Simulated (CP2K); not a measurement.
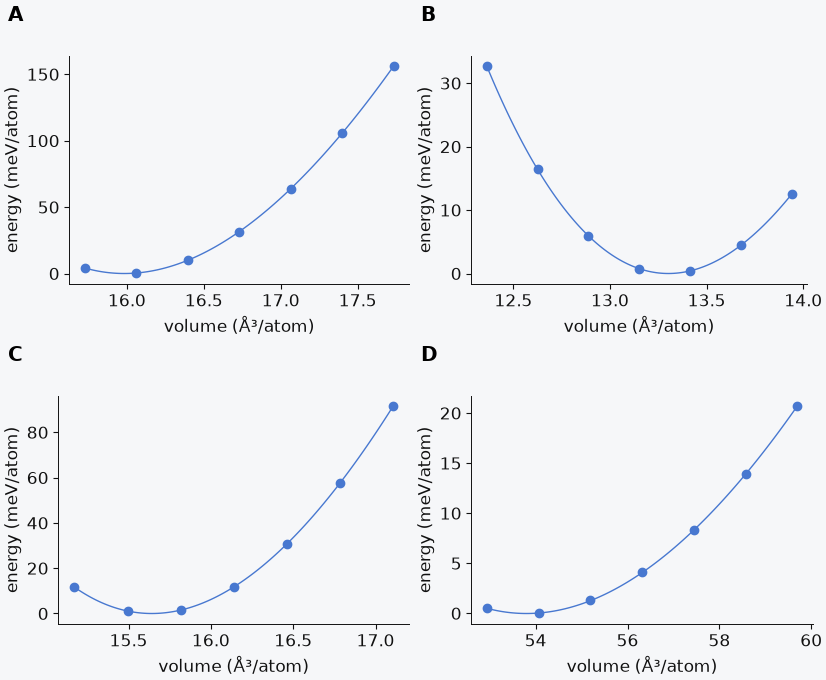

Each panel shows the energy against volume for one of these solids: NbRu, Pm-3m (No. 221); PbO₂, Fm-3m (No. 225); Sr, Fm-3m (No. 225); W, Fm-3m (No. 225).

Method: DFT in Gaussian orbitals with a plane-wave density, no spin polarisation; energies at scaled volumes of the given cell, shape and fractions fixed, counted from the fit's minimum, third-order Birch-Murnaghan fit (CP2K 2026.2). Level: PBEsol.

Match the panels to the solids.

Answer. A is W (energy from 0 meV/atom to 156 meV/atom, V0 15.98 Å³/atom, B0 314 GPa); B is PbO₂ (energy from 0.41 meV/atom to 32.70 meV/atom, V0 13.3 Å³/atom, B0 141 GPa); C is NbRu (energy from 1.10 meV/atom to 91.65 meV/atom, V0 15.64 Å³/atom, B0 250 GPa); D is Sr (energy from 0.04 meV/atom to 20.67 meV/atom, V0 53.8 Å³/atom, B0 11.8 GPa).

For PbO₂, limits of the calculation: spin-orbit coupling left out, heavy elements.

Timing: 4 timed runs behind this (PBEsol equation of state) took 58 s to 16 min of wall time each, on 1 to 2 threads of various AMD EPYC, Arm Neoverse and Intel Xeon processors. The hosts were shared, so the times are rough.
